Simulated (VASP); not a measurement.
# Sr2TaGaO6: what each functional gives, and what it costs, part 3 of 5

Wanted: bands and gap of Sr2TaGaO6 from one functional after another. The start is a cell from a database of measured crystal structures.

VASP 6.6.1, plane waves and PAW; the level of theory is named at each step.

Still holding for the runs below: Spin-orbit coupling is off here; with elements this heavy it splits and shifts levels by tenths of an eV or more.

So far, least gap on mesh and path (eV): step 2 (bands, level LDA, k 4×4×4) 3.93; step 3 (bands, level r2SCAN, k 4×4×4) 4.53; step 4 (bands, level TB-mBJ, k 4×4×4) 5.28.

## Step 5: Bands with LAK, k 4×4×4

This step: LAK; plane waves and PAW (Sr_sv, Ta_pv, Ga_d, O) (VASP 6.6.1).

LAK is a meta-GGA built to open gaps without exact exchange.

INCAR

```
SYSTEM = Sr2TaGaO6
PREC = Accurate
ENCUT = 520
EDIFF = 1E-06
NELM = 100
ISMEAR = 0
SIGMA = 0.02
LREAL = .FALSE.
ALGO = Normal
METAGGA = LAK
LASPH = .TRUE.
NBANDS = 64
LORBIT = 11
LWAVE = .FALSE.
LCHARG = .FALSE.
KPAR = 8
```

POSCAR

```
Sr2TaGaO6
1.0
   -2.7876950000      2.7876950000      3.9474500000
    2.7876950000     -2.7876950000      3.9474500000
    2.7876950000      2.7876950000     -3.9474500000
Sr Ta Ga O
2 1 1 6
Direct
    0.7500000000      0.2500000000      0.5000000000
    0.2500000000      0.7500000000      0.5000000000
    0.5000000000      0.5000000000      0.0000000000
    0.0000000000      0.0000000000      0.0000000000
    0.2499000000      0.2499000000      0.0000000000
    0.7501000000      0.7501000000      0.0000000000
    0.2327000000      0.2671000000      0.4998000000
    0.2671000000      0.7673000000      0.0344000000
    0.7673000000      0.7329000000      0.5002000000
    0.7329000000      0.2327000000      0.9656000000
```

KPOINTS

```
Automatic mesh
0
Gamma
4 4 4
0 0 0
```

KPOINTS_OPT

```
Line mode
12
Line-mode
Reciprocal
  0.00000000   0.00000000   0.00000000 GAMMA
  0.00000000   0.00000000   0.50000000 X

  0.00000000   0.00000000   0.50000000 X
 -0.24936026   0.24936026   0.50000000 Y

 -0.24936026   0.24936026   0.50000000 Y
 -0.37468013   0.37468013   0.37468013 S

 -0.37468013   0.37468013   0.37468013 S
  0.00000000   0.00000000   0.00000000 GAMMA

  0.00000000   0.00000000   0.00000000 GAMMA
  0.50000000   0.50000000  -0.50000000 Z

  0.50000000   0.50000000  -0.50000000 Z
  0.37468013   0.62531987  -0.37468013 S1

  0.37468013   0.62531987  -0.37468013 S1
  0.00000000   0.50000000   0.00000000 N

  0.00000000   0.50000000   0.00000000 N
  0.25000000   0.25000000   0.25000000 P

  0.25000000   0.25000000   0.25000000 P
  0.50000000   0.50000000  -0.24936026 Y1

  0.50000000   0.50000000  -0.24936026 Y1
  0.50000000   0.50000000  -0.50000000 Z

  0.00000000   0.00000000   0.50000000 X
  0.25000000   0.25000000   0.25000000 P
```

PAW data sets: Sr_sv, Ta_pv, Ga_d and O (PBE family, release 64).

The run is started by

```console
$ mpirun -np 8 vasp_std
```

The log of the run:

```text
[... set-up lines as in an earlier step ...]
 entering main loop
       N       E                     dE             d eps       ncg     rms          rms(c)
DAV:   1     0.867992791887E+03    0.86799E+03   -0.38410E+04  2128   0.158E+03
DAV:   2     0.955703360963E+02   -0.77242E+03   -0.69774E+03  2024   0.471E+02
DAV:   3    -0.681611834654E+01   -0.10239E+03   -0.99925E+02  2224   0.140E+02
DAV:   4    -0.133568254685E+02   -0.65407E+01   -0.63678E+01  2888   0.300E+01
[...]
DAV:  14     0.420216652216E+02   -0.20123E-04   -0.80234E-06  2104   0.141E-02    0.407E-03
DAV:  15     0.420216678331E+02    0.26114E-05   -0.67236E-07  1312   0.513E-03    0.174E-03
DAV:  16     0.420216679159E+02    0.82834E-07   -0.20280E-07  1160   0.249E-03
   1 F= 0.42021668E+02 E0= 0.42021668E+02  d E =-.181655E-52
 Start KPOINTS_OPT (optional k-point list driver)
k-point batch [1-14\132]
       N       E                     dE             ncg
DAV:   1     0.271537736977E+04   -0.14505E+05     2112
DAV:   2    -0.844144810006E+04   -0.11157E+05     1968
DAV:   3    -0.995439522645E+04   -0.15129E+04     2248
DAV:   4    -0.100265820847E+05   -0.72187E+02     2408
DAV:   5    -0.100288116665E+05   -0.22296E+01     2576
DAV:   6    -0.100288542411E+05   -0.42575E-01     2320
DAV:   7    -0.100288550050E+05   -0.76388E-03     2552
DAV:   8    -0.100288550231E+05   -0.18166E-04     2184
DAV:   9    -0.100288550234E+05   -0.27049E-06     1600
[...]
k-point batch [127-132\132]
       N       E                     dE             ncg
DAV:   1     0.181165030865E+05   -0.11547E+05      912
DAV:   2     0.134565049230E+05   -0.46600E+04      832
DAV:   3     0.128418721205E+05   -0.61463E+03      960
DAV:   4     0.128091840967E+05   -0.32688E+02     1072
DAV:   5     0.128082934606E+05   -0.89064E+00     1088
DAV:   6     0.128082788665E+05   -0.14594E-01     1008
DAV:   7     0.128082786780E+05   -0.18855E-03     1104
DAV:   8     0.128082786743E+05   -0.36820E-05      904
DAV:   9     0.128082786742E+05   -0.61529E-07      720
```

Run time: 4.2 min. Hardware: 8 MPI ranks of Intel Xeon 6975P-C (Granite Rapids), shared host; peak memory 3.5 GiB; 30 min of CPU time.

OUTCAR, selected parts (step 5):

```text
  Total        3.8424611      3.8424611      4.1578306     -0.0000247     -0.0000000      0.0000000
  in kB       50.1710194     50.1710194     54.2887983     -0.0003221     -0.0000000      0.0000000
  external PRESSURE =      51.5436124 kB  Pullay stress =       0.0000000 kB

 POSITION                                       TOTAL-FORCE (eV/Angst)
 -----------------------------------------------------------------------------------
     -0.00000      2.78770      1.97372         0.000000     -0.000000      0.000000
      2.78770     -0.00000      1.97372         0.000000     -0.000000      0.000000
      0.00000      0.00000      3.94745         0.000000     -0.000000      0.000000
      0.00000      0.00000      0.00000         0.000000     -0.000000      0.000000
      0.00000      0.00000      1.97294         0.000000     -0.000000     -0.106755
      0.00000      0.00000      5.92196         0.000000     -0.000000      0.106755
      1.48919      1.29739      0.00000        -0.021993     -0.101436     -0.000000
      1.49030     -1.29851      3.94745         0.101436     -0.021993      0.000000
      1.29851      1.49030      3.94745         0.021993      0.101436      0.000000
      1.29739      4.08620      0.00000        -0.101436      0.021993      0.000000
 -----------------------------------------------------------------------------------
    total drift:                                0.000000      0.000000     -0.000000

  FREE ENERGIE OF THE ION-ELECTRON SYSTEM (eV)
  ---------------------------------------------------
  free  energy   TOTEN  =        42.0216679159 eV

  energy  without entropy=       42.0216679159  energy(sigma->0) =       42.02166792

[... 2 parts as in an earlier step ...]

[... 1 further part left out ...]
[key lines of the parts left out:]
E-fermi :   3.3065
```

At this level the cell is under a pressure of 5.2 GPa, so at these settings it is away from equilibrium.

The electronic bands at the labelled points (eV, zero at the valence-band top; v1 is the highest filled band, c1 the lowest empty one):

| point | v4 | v3 | v2 | v1 | c1 | c2 | c3 | c4 |
| --- | --- | --- | --- | --- | --- | --- | --- | --- |
| Γ | -0.60 | -0.08 | 0.00 | 0.00 | 4.77 | 4.77 | 4.79 | 6.04 |
| X | -1.42 | -0.99 | -0.98 | -0.07 | 4.95 | 5.64 | 5.90 | 6.41 |
| Y | -1.43 | -1.18 | -0.54 | -0.52 | 5.34 | 5.36 | 5.90 | 6.87 |
| S | -1.11 | -1.04 | -0.78 | -0.30 | 5.10 | 5.71 | 5.75 | 6.78 |
| Γ | -0.60 | -0.08 | 0.00 | 0.00 | 4.77 | 4.77 | 4.79 | 6.04 |
| Z | -1.50 | -0.95 | -0.95 | -0.10 | 4.96 | 5.91 | 5.91 | 6.17 |
| S1 | -1.11 | -1.04 | -0.78 | -0.30 | 5.10 | 5.71 | 5.75 | 6.78 |
| N | -0.65 | -0.56 | -0.47 | -0.44 | 5.15 | 5.20 | 5.25 | 7.94 |
| P | -1.46 | -1.18 | -0.54 | -0.54 | 5.37 | 5.37 | 5.78 | 6.97 |
| Y1 | -1.43 | -1.18 | -0.54 | -0.52 | 5.34 | 5.36 | 5.90 | 6.87 |
| Z | -1.50 | -0.95 | -0.95 | -0.10 | 4.96 | 5.91 | 5.91 | 6.17 |
| jump to X | -1.42 | -0.99 | -0.98 | -0.07 | 4.95 | 5.64 | 5.90 | 6.41 |
| P | -1.46 | -1.18 | -0.54 | -0.54 | 5.37 | 5.37 | 5.78 | 6.97 |

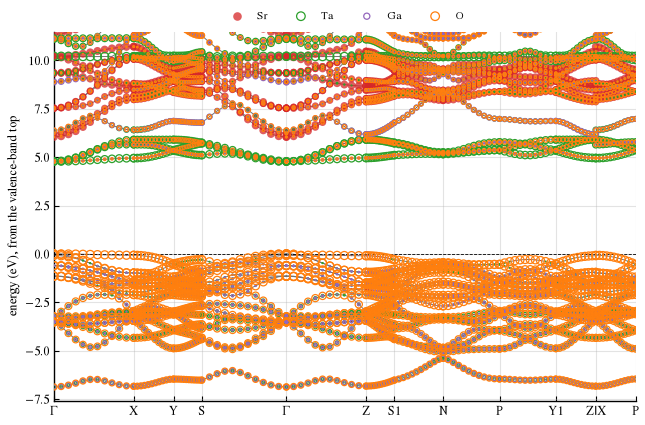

Electronic bands along the path; dots are coloured as in the legend, and their area grows with the weight.

The gap is 4.77 eV, direct at Γ. Against LDA that is +0.83 eV; this run took 2.8 times the core time.

## Step 6: Bands with TPSS, k 4×4×4

This step: TPSS; plane waves and PAW (Sr_sv, Ta_pv, Ga_d, O) (VASP 6.6.1).

TPSS is an older meta-GGA.

Edit INCAR of step 5 so:

```diff
@@ -9,3 +9,3 @@
 ALGO = Normal
-METAGGA = LAK
+METAGGA = TPSS
 LASPH = .TRUE.
```

POSCAR is that of step 5.

KPOINTS is that of step 5.

KPOINTS_OPT is that of step 5.

The run is started by

```console
$ mpirun -np 8 vasp_std
```

The log of the run:

```text
[... set-up lines as in an earlier step ...]
 entering main loop
       N       E                     dE             d eps       ncg     rms          rms(c)
DAV:   1     0.959730717918E+03    0.95973E+03   -0.38176E+04  2008   0.167E+03
DAV:   2     0.127653789571E+03   -0.83208E+03   -0.74656E+03  1912   0.533E+02
DAV:   3    -0.663357370108E+00   -0.12832E+03   -0.12269E+03  2240   0.183E+02
DAV:   4    -0.770893205756E+01   -0.70456E+01   -0.69608E+01  2368   0.435E+01
[...]
DAV:  14    -0.116102395420E+03   -0.18227E-04   -0.39910E-05  2208   0.371E-02    0.145E-02
DAV:  15    -0.116102401293E+03   -0.58733E-05   -0.10050E-05  2144   0.168E-02    0.686E-03
DAV:  16    -0.116102402282E+03   -0.98831E-06   -0.96308E-07  1520   0.531E-03
   1 F= -.11610240E+03 E0= -.11610240E+03  d E =-.100202E-44
 Start KPOINTS_OPT (optional k-point list driver)
k-point batch [1-14\132]
       N       E                     dE             ncg
DAV:   1     0.269545056648E+04   -0.14525E+05     2112
DAV:   2    -0.800568411880E+04   -0.10701E+05     1936
DAV:   3    -0.951665071976E+04   -0.15110E+04     2248
DAV:   4    -0.959271898399E+04   -0.76068E+02     2408
DAV:   5    -0.959530303782E+04   -0.25841E+01     2584
DAV:   6    -0.959536735967E+04   -0.64322E-01     2344
DAV:   7    -0.959536857011E+04   -0.12104E-02     2648
DAV:   8    -0.959536860325E+04   -0.33136E-04     2112
DAV:   9    -0.959536860366E+04   -0.41659E-06     1608
[...]
k-point batch [127-132\132]
       N       E                     dE             ncg
DAV:   1     0.180912883345E+05   -0.11572E+05      928
DAV:   2     0.136430079522E+05   -0.44483E+04      832
DAV:   3     0.130284391349E+05   -0.61457E+03      968
DAV:   4     0.129930525957E+05   -0.35387E+02     1040
DAV:   5     0.129919477682E+05   -0.11048E+01     1136
DAV:   6     0.129919327023E+05   -0.15066E-01     1032
DAV:   7     0.129919324403E+05   -0.26196E-03     1096
DAV:   8     0.129919324362E+05   -0.41551E-05      960
DAV:   9     0.129919324361E+05   -0.10175E-06      712
```

The job ended after 4.5 min (8 MPI ranks; peak memory 3.5 GiB).

From OUTCAR (step 6):

```text
  Total        2.6331007      2.6331007      2.9176304      0.0000005     -0.0000000      0.0000000
  in kB       34.3803992     34.3803992     38.0955039      0.0000069     -0.0000000      0.0000000
  external PRESSURE =      35.6187674 kB  Pullay stress =       0.0000000 kB

 POSITION                                       TOTAL-FORCE (eV/Angst)
 -----------------------------------------------------------------------------------
     -0.00000      2.78770      1.97372        -0.000000      0.000000     -0.000000
      2.78770     -0.00000      1.97372        -0.000000     -0.000000     -0.000000
      0.00000      0.00000      3.94745        -0.000000     -0.000000     -0.000000
      0.00000      0.00000      0.00000        -0.000000      0.000000     -0.000000
      0.00000      0.00000      1.97294        -0.000000     -0.000000     -0.235749
      0.00000      0.00000      5.92196        -0.000000      0.000000      0.235749
      1.48919      1.29739      0.00000        -0.106898     -0.198684      0.000000
      1.49030     -1.29851      3.94745         0.198684     -0.106898     -0.000000
      1.29851      1.49030      3.94745         0.106898      0.198684     -0.000000
      1.29739      4.08620      0.00000        -0.198684      0.106898      0.000000
 -----------------------------------------------------------------------------------
    total drift:                                0.000000      0.000000     -0.000000

  FREE ENERGIE OF THE ION-ELECTRON SYSTEM (eV)
  ---------------------------------------------------
  free  energy   TOTEN  =      -116.1024022817 eV

  energy  without entropy=     -116.1024022817  energy(sigma->0) =     -116.10240228

[... 2 parts as in an earlier step ...]

[... 1 further part left out ...]
[key lines of the parts left out:]
E-fermi :   3.2871
```

At this level the cell is under a pressure of 3.6 GPa, so at these settings it is away from equilibrium.

The electronic bands at the labelled points (eV, zero at the valence-band top; v1 is the highest filled band, c1 the lowest empty one):

| point | v4 | v3 | v2 | v1 | c1 | c2 | c3 | c4 |
| --- | --- | --- | --- | --- | --- | --- | --- | --- |
| Γ | -0.58 | -0.08 | 0.00 | 0.00 | 4.14 | 4.14 | 4.17 | 5.31 |
| X | -1.45 | -0.97 | -0.97 | -0.07 | 4.32 | 5.02 | 5.34 | 5.76 |
| Y | -1.44 | -1.17 | -0.55 | -0.53 | 4.75 | 4.77 | 5.35 | 6.15 |
| S | -1.13 | -1.06 | -0.76 | -0.30 | 4.49 | 5.14 | 5.19 | 6.07 |
| Γ | -0.58 | -0.08 | 0.00 | 0.00 | 4.14 | 4.14 | 4.17 | 5.31 |
| Z | -1.53 | -0.93 | -0.93 | -0.09 | 4.34 | 5.35 | 5.35 | 5.47 |
| S1 | -1.13 | -1.06 | -0.76 | -0.30 | 4.49 | 5.14 | 5.19 | 6.07 |
| N | -0.65 | -0.56 | -0.45 | -0.43 | 4.53 | 4.59 | 4.66 | 7.38 |
| P | -1.48 | -1.18 | -0.55 | -0.55 | 4.78 | 4.78 | 5.21 | 6.27 |
| Y1 | -1.44 | -1.17 | -0.55 | -0.53 | 4.75 | 4.77 | 5.35 | 6.15 |
| Z | -1.53 | -0.93 | -0.93 | -0.09 | 4.34 | 5.35 | 5.35 | 5.47 |
| jump to X | -1.45 | -0.97 | -0.97 | -0.07 | 4.32 | 5.02 | 5.34 | 5.76 |
| P | -1.48 | -1.18 | -0.55 | -0.55 | 4.78 | 4.78 | 5.21 | 6.27 |

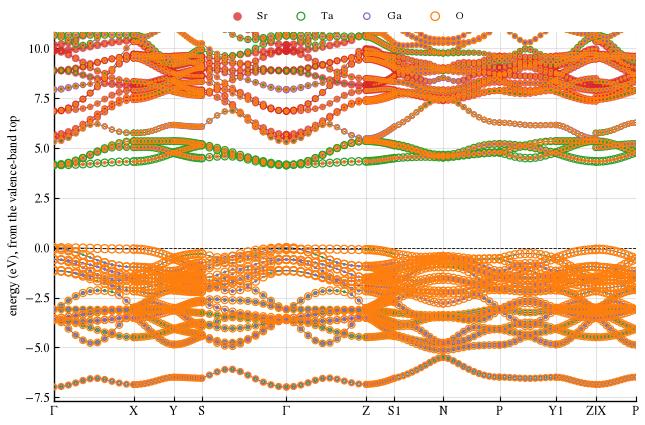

Electronic bands along the path; dots are coloured as in the legend, and their area grows with the weight.

The gap is 4.14 eV, direct at Γ. Against LDA that is +0.20 eV; this run took 3.1 times the core time.

## Step 7: Starting orbitals for the hybrid

This step: LDA; plane waves and PAW (Sr_sv, Ta_pv, Ga_d, O) (VASP 6.6.1).

A hybrid converges badly from random orbitals, so a cheap semilocal run writes a WAVECAR on the same mesh first.

INCAR

```
SYSTEM = Sr2TaGaO6
PREC = Accurate
ENCUT = 520
EDIFF = 1E-05
NELM = 100
ISMEAR = 0
SIGMA = 0.02
LREAL = .FALSE.
ALGO = Normal
GGA = CA
NBANDS = 50
LASPH = .TRUE.
LORBIT = 11
LWAVE = .TRUE.
LCHARG = .FALSE.
KPAR = 8
```

POSCAR is that of step 6.

KPOINTS is that of step 6.

The run is started by

```console
$ mpirun -np 8 vasp_std
```

The log of the run:

```text
[banner, memory and clock lines left out]
running    8 mpi-ranks, on    1 nodes
 distrk:  each k-point on    1 cores,    8 groups
 distr:  one band on    1 cores,    1 groups

 POSCAR found type information on POSCAR SrTaGaO
 POSCAR found :  4 types and      10 ions
 [... a notice as in an earlier step ...]

 [... a notice as in an earlier step ...]

 LDA part: xc-table for (Slater(with rela. corr.)+CA(PZ))
 , standard interpolation
 POSCAR, INCAR and KPOINTS ok, starting setup
 FFT: planning ... GRIDC
 FFT: planning ... GRID_SOFT
 FFT: planning ... GRID
 WAVECAR not read
 entering main loop
       N       E                     dE             d eps       ncg     rms          rms(c)
DAV:   1     0.880809390080E+03    0.88081E+03   -0.40492E+04  1538   0.201E+03
DAV:   2     0.279585483023E+02   -0.85285E+03   -0.80415E+03  1560   0.554E+02
DAV:   3    -0.898708556669E+02   -0.11783E+03   -0.11367E+03  1816   0.172E+02
DAV:   4    -0.950197960714E+02   -0.51489E+01   -0.51126E+01  1800   0.367E+01
DAV:   5    -0.952882342828E+02   -0.26844E+00   -0.26803E+00  2368   0.671E+00    0.423E+01
DAV:   6    -0.842117840375E+02    0.11076E+02   -0.53285E+01  2004   0.458E+01    0.254E+01
DAV:   7    -0.839965538040E+02    0.21523E+00   -0.38105E+00  1752   0.921E+00    0.147E+01
DAV:   8    -0.838544894945E+02    0.14206E+00   -0.67828E-01  1828   0.466E+00    0.157E+00
DAV:   9    -0.838422641905E+02    0.12225E-01   -0.84826E-02  2168   0.170E+00    0.389E-01
DAV:  10    -0.838417940177E+02    0.47017E-03   -0.98028E-03  2150   0.517E-01    0.143E-01
DAV:  11    -0.838418560513E+02   -0.62034E-04   -0.11569E-03  1864   0.182E-01    0.604E-02
DAV:  12    -0.838418285143E+02    0.27537E-04   -0.14947E-04  1902   0.631E-02    0.237E-02
DAV:  13    -0.838418231174E+02    0.53970E-05   -0.35150E-05  1464   0.343E-02
   1 F= -.83841823E+02 E0= -.83841823E+02  d E =-.629408E-55
 writing wavefunctions
```

Elapsed: 14 s, on 8 MPI ranks; peak memory 2.3 GiB.

Parts of OUTCAR (step 7):

```text
   k-points           NKPTS =     14   k-points in BZ     NKDIM =     14   number of bands    NBANDS=     50

   NELECT =      80.0000    total number of electrons

 E-fermi :   3.0975

 k-point     1 :       0.0000    0.0000    0.0000
  band No.  band energies     occupation
    ...
     36       2.2996      2.00000
     37       2.2996      2.00000
     38       2.7954      2.00000
     39       2.8792      2.00000
     40       2.8792      2.00000
     41       6.8144      0.00000
     42       6.8144      0.00000
     43       6.8438      0.00000
     44       7.9757      0.00000
     45       8.0948      0.00000
    ...

  Total       -3.8337620     -3.8337620     -3.6338718      0.0000000      0.0000000      0.0000000
  in kB      -50.0574342    -50.0574342    -47.4474685      0.0000001      0.0000000      0.0000000
  external PRESSURE =     -49.1874456 kB  Pullay stress =       0.0000000 kB

 POSITION                                       TOTAL-FORCE (eV/Angst)
 -----------------------------------------------------------------------------------
     -0.00000      2.78770      1.97372         0.000000      0.000000     -0.000000
      2.78770     -0.00000      1.97372         0.000000      0.000000     -0.000000
      0.00000      0.00000      3.94745         0.000000      0.000000     -0.000000
      0.00000      0.00000      0.00000         0.000000      0.000000     -0.000000
      0.00000      0.00000      1.97294         0.000000      0.000000     -0.055636
      0.00000      0.00000      5.92196         0.000000      0.000000      0.055636
      1.48919      1.29739      0.00000         0.024240     -0.076292      0.000000
      1.49030     -1.29851      3.94745         0.076292      0.024240      0.000000
      1.29851      1.49030      3.94745        -0.024240      0.076292     -0.000000
      1.29739      4.08620      0.00000        -0.076292     -0.024240     -0.000000
 -----------------------------------------------------------------------------------
    total drift:                                0.000000      0.000000     -0.000000

  FREE ENERGIE OF THE ION-ELECTRON SYSTEM (eV)
  ---------------------------------------------------
  free  energy   TOTEN  =       -83.8418231174 eV

  energy  without entropy=      -83.8418231174  energy(sigma->0) =      -83.84182312

[... 7 parts as in an earlier step ...]

[... 9 further parts left out ...]
```

The gap is read on the k-mesh alone, so it is an upper bound where the band edges lie off the mesh.

Numbers from this step:

* SCF cycles: 13
* bands: 50
* free energy (TOTEN): -83.8418 eV
* Fermi energy: 3.098 eV
* pressure: -4.919 GPa
* gap on the k-mesh: 3.935 eV
* least direct gap on the k-mesh: 3.935 eV

Force by atom:

| atom | x (eV/Å) | y (eV/Å) | z (eV/Å) | size |
| --- | --- | --- | --- | --- |
| Sr1 | 0.0000 | 0.0000 | 0.0000 | 0.0000 |
| Sr2 | 0.0000 | 0.0000 | 0.0000 | 0.0000 |
| Ta3 | 0.0000 | 0.0000 | 0.0000 | 0.0000 |
| Ga4 | 0.0000 | 0.0000 | 0.0000 | 0.0000 |
| O5 | 0.0000 | 0.0000 | -0.0556 | 0.0556 |
| O6 | 0.0000 | 0.0000 | 0.0556 | 0.0556 |
| O7 | 0.0242 | -0.0763 | 0.0000 | 0.0801 |
| O8 | 0.0763 | 0.0242 | 0.0000 | 0.0801 |
| O9 | -0.0242 | 0.0763 | 0.0000 | 0.0801 |
| O10 | -0.0763 | -0.0242 | 0.0000 | 0.0801 |

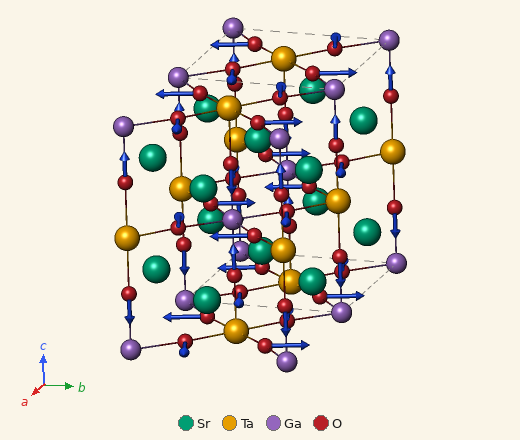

Force as arrows, the longest 0.0801 eV/Å. 2×1×1 conventional cells are drawn. Some periodic images of atoms are drawn too.

[end of part 3 of 5]

[Lines on the potential files, build, host, timing and source positions are cut from VASP's logs without a mark.]

[Logs are printed without paths, hosts, clocks, repeated set-up lines and the standing remarks that a program may print on its own settings, such as how far it seeks lower states.]

[Hosts, paths, dates, database ids (printed as entryN), source tags and the programs' standing remarks are cut or masked in the printed files.]

[A measured line is paired with the nearest computed mode of its activity, which favours agreement.]

[In band tables of VASP the shares of atoms and orbitals are scaled to a sum of 1 inside the atoms' spheres.]
